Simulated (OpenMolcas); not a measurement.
## Run report: V⁴⁺, multiconfigurational calculation

System: V⁴⁺, among 2 point charges of −1 e at 1.97 Å, linear (D∞h), whose field is part of the energies.
Method: state-averaged CASSCF, active space 1 electron in the shell 3d, basis ANO-RCC-VTZP, DKH2 scalar Hamiltonian, spin-orbit coupling by RASSI with atomic mean-field integrals (OpenMolcas).

**Summary**

```tsv
quantity	value
outcome	converged
energy of the lowest spin-free term	−946.86000 hartree
energy of the lowest spin-orbit level	−946.86115 hartree
largest spread among components of a term	0.0 cm⁻¹
hardware	1 CPU thread, shared host
wall time	1.7 s
```

**Notes**

To bear in mind: point charges lack covalency, field too small at true ligand charges.

**Input**
```
&GATEWAY
Coord
1

V 0.0 0.0 0.0
Basis=ANO-RCC-VTZP
Group=XYZ
NoMove
AngMom=0.0 0.0 0.0
AMFI
XField
1 Angstrom 0
0.000000 0.000000 1.970000 -1.000000
&SEWARD
&RASSCF
FileOrb=start.orb
Symmetry=1
Spin=2
nActEl=1 0 0
Inactive=3 6
Ras2=5 0
CIRoot=5 5 1
SDav=5
CIMx=300
Iter=120 100
PrWF=0.3
OrbListing=Nothing
MaxOrb=0
>>> COPY $Project.JobIph JOB001
&RASSI
NrOfJobIphs=1 5
1 2 3 4 5
IphNames
JOB001
EJob
SpinOrbit
DIPRint=1.0
SOCoupling=1000.0
Subsets=2
Property=9
'ANGMOM' 1 'ANGMOM' 2 'ANGMOM' 3 'MLTPL  1' 1 'MLTPL  1' 2 'MLTPL  1' 3
'AMFI' 1 'AMFI' 2 'AMFI' 3
SOProperty=3
'ANGMOM' 1 'ANGMOM' 2 'ANGMOM' 3
```

The file start.orb holds starting orbitals from an earlier step. A driver script formed the levels outside the program, from RASSI's spin-orbit matrix and the active-space energies, averaged over the components of each term or state.

Launched with:
```bash
OMP_NUM_THREADS=1 MOLCAS_MEM=1689 MOLCAS_PROJECT=a pymolcas a.inp > a.log  # once for each step of the input, in one work folder
```

**The program's output (extracts)**
```
--- SEWARD ---
Basis set label: V.ANO-RCC...6S5P3D2F1G.

      Electronic valence basis set:
      ------------------
      Associated Effective Charge  23.000000 au
      Associated Actual Charge     23.000000 au
      Nuclear Model: Point charge

      Shell  nPrim  nBasis  Cartesian Spherical Contaminant
         s      21       6        X
         p      15       5        X
         d      10       3                 X
         f       6       2                 X
         g       4       1                 X
                  Relativistic Douglas-Kroll-Hess integrals:
                    - DKH order of Hamiltonian: 2
                    - DKH order of Properties : 0
                  Atomic mean-field integrals
--- RASSCF ---
Wave function specifications:
      -----------------------------

      Number of closed shell electrons          18
      Number of electrons in active shells       1
      Max number of holes in RAS1 space          0
      Max nr of electrons in RAS3 space          0
      Number of inactive orbitals                9
      Number of active orbitals                  5
      Number of secondary orbitals              45
      Spin quantum number                      0.5
      State symmetry                             1
Orbital specifications:
      -----------------------

      Symmetry species                           1   2
                                                ag  au
      Frozen orbitals                            0   0
      Inactive orbitals                          3   6
      Active orbitals                            5   0
      RAS1 orbitals                              0   0
      RAS2 orbitals                              5   0
      RAS3 orbitals                              0   0
      Secondary orbitals                        22  23
      Deleted orbitals                           0   0
      Number of basis functions                 30  29
      Number of CSFs                             5
      Number of root(s) required                 5
      Iter CI   SX   CI       RASSCF       Energy    max ROT     max BLB   max BLB  Level Ln srch  Step   QN
          iter iter root      energy       change     param      element    value   shift minimum  type update
 Nr of preliminary CI iterations:   1
        1   1    9    0  -946.55671335    0.00E+00   3.31E-01*   6  12 2 -5.52E-01*  0.00   0.00    SX    NO
        2   1    9    0  -946.83818708   -2.81E-01* -5.97E-02    3  11 1 -1.06E-01*  0.01   0.00    SX    NO
        3   1    9    0  -946.84524033   -7.05E-03*  3.66E-02    6  12 2 -2.30E-02*  0.00   0.00    SX    NO
        4   1    8    0  -946.84591514   -6.75E-04* -1.94E-02    4  10 2  7.81E-03*  0.00   0.00    SX    NO
        5   1    8    0  -946.84603409   -1.19E-04* -9.20E-03    6  12 2 -2.79E-03*  0.00   0.63    QN   YES
        6   1    7    0  -946.84609420   -6.01E-05* -1.95E-03    6  12 2 -3.93E-04*  0.00   1.02    QN   YES
        7   1    6    0  -946.84609446   -2.63E-07*  9.34E-04    6   9 1 -1.62E-04*  0.00   0.60    QN   YES
        8   1    5    0  -946.84609467   -2.09E-07* -3.10E-05    5  11 2  2.48E-05   0.00   0.99    QN   YES
        9   1    4    0  -946.84609467   -6.77E-10   9.57E-06    6  12 2 -8.37E-06   0.00   0.72    QN   YES
      Convergence after  9 iterations
       10   1    4    0  -946.84609467   -1.31E-10   9.57E-06    6  12 2 -6.48E-07   0.00   0.72    QN   YES
      Natural orbitals and occupation numbers for root  1
      sym 1:  -0.000000  -0.000000   0.000000  -0.000000   1.000000
      Natural orbitals and occupation numbers for root  2
      sym 1:   1.000000   0.000000   0.000000   0.000000   0.000000
      Natural orbitals and occupation numbers for root  3
      sym 1:   0.000000   0.000000   0.000000   1.000000  -0.000000
::    RASSCF root number  1 Total energy:   -946.85999595
::    RASSCF root number  2 Total energy:   -946.85999595
::    RASSCF root number  3 Total energy:   -946.84075030
::    RASSCF root number  4 Total energy:   -946.84075030
::    RASSCF root number  5 Total energy:   -946.82898088
--- RASSI ---
SPIN-FREE ENERGIES:
  (Shifted by EMIN (a.u.) =       -946.8599959485)

 SF State       Relative EMIN(au)   Rel lowest level(eV)    D:o, cm**(-1)      L_eff

     1             0.0000000000        0.0000000000              0.0000         2.0
     2             0.0000000000        0.0000000000              0.0000         2.0
     3             0.0192456511        0.5237008454           4223.9322         2.0
     4             0.0192456511        0.5237008454           4223.9322         2.0
     5             0.0310150700        0.8439630489           6807.0211         2.0
     Dipole printing threshold changed to   1.00000000E+00
Eigenvalues of complex Hamiltonian:
   -----------------------------------
  (Shifted by EMIN (a.u.) =       -946.8599959485)

 SO State       Relative EMIN(au)   Rel lowest level(eV)    D:o, cm**(-1)     J-value

     1            -0.0011571001        0.0000000000              0.0000         1.1
     2            -0.0011571001        0.0000000000              0.0000         1.1
     3             0.0010985200        0.0613785480            495.0514         1.2
     4             0.0010985200        0.0613785480            495.0514         1.2
     5             0.0185346380        0.5358394914           4321.8370         1.8
     6             0.0185346380        0.5358394914           4321.8370         1.8
     7             0.0198631354        0.5719897448           4613.4084         1.9
     8             0.0198631354        0.5719897448           4613.4084         1.9
     9             0.0311671789        0.8795884385           7094.3592         2.2
    10             0.0311671789        0.8795884385           7094.3592         2.2
Weights of the five most important spin-orbit-free states for each spin-orbit state.

 SO State  Total energy (au)           Spin-free states, spin, and weights
 -------------------------------------------------------------------------------------------------------
    1        -0.001157       2 0.5  0.4986    1 0.5  0.4986    4 0.5  0.0014    3 0.5  0.0014    5 0.5  0.0000
    2        -0.001157       2 0.5  0.4986    1 0.5  0.4986    4 0.5  0.0014    3 0.5  0.0014    5 0.5  0.0000
    3         0.001099       2 0.5  0.5000    1 0.5  0.5000    5 0.5  0.0000    4 0.5  0.0000    3 0.5  0.0000
    4         0.001099       2 0.5  0.5000    1 0.5  0.5000    5 0.5  0.0000    4 0.5  0.0000    3 0.5  0.0000
    5         0.018535       3 0.5  0.4940    4 0.5  0.4940    5 0.5  0.0120    2 0.5  0.0000    1 0.5  0.0000
    6         0.018535       3 0.5  0.4940    4 0.5  0.4940    5 0.5  0.0120    2 0.5  0.0000    1 0.5  0.0000
    7         0.019863       4 0.5  0.4986    3 0.5  0.4986    2 0.5  0.0014    1 0.5  0.0014    5 0.5  0.0000
    8         0.019863       4 0.5  0.4986    3 0.5  0.4986    2 0.5  0.0014    1 0.5  0.0014    5 0.5  0.0000
    9         0.031167       5 0.5  0.9880    4 0.5  0.0060    3 0.5  0.0060    2 0.5  0.0000    1 0.5  0.0000
   10         0.031167       5 0.5  0.9880    4 0.5  0.0060    3 0.5  0.0060    2 0.5  0.0000    1 0.5  0.0000
 -------------------------------------------------------------------------------------------------------
```

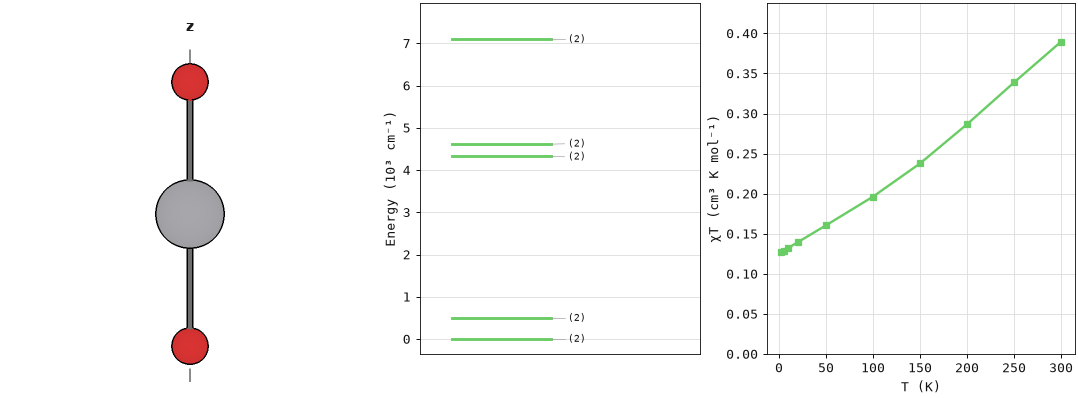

Figure 1. V⁴⁺ (3d) among 2 point charges of −1 e at 1.97 Å, arranged as: linear (D∞h), with its levels and susceptibility. Labels give the representation in O, Td, D4 or D3 as the site allows (double group for half-integer spin) where it could be assigned and, in brackets, the degeneracy; spin-free states, where drawn, share the zero of the spin-orbit levels. Powder susceptibility by Van Vleck's formula. The ground level is a Kramers doublet, 100 % from states of spin multiplicity 2. Its principal g values are 0.00, 0.00 and 2.00, easy-axis. The next level lies at 495 cm⁻¹. χT is 0.127 cm³ K mol⁻¹ at 2 K and 0.390 at 300 K, an effective moment of 1.77 μB.
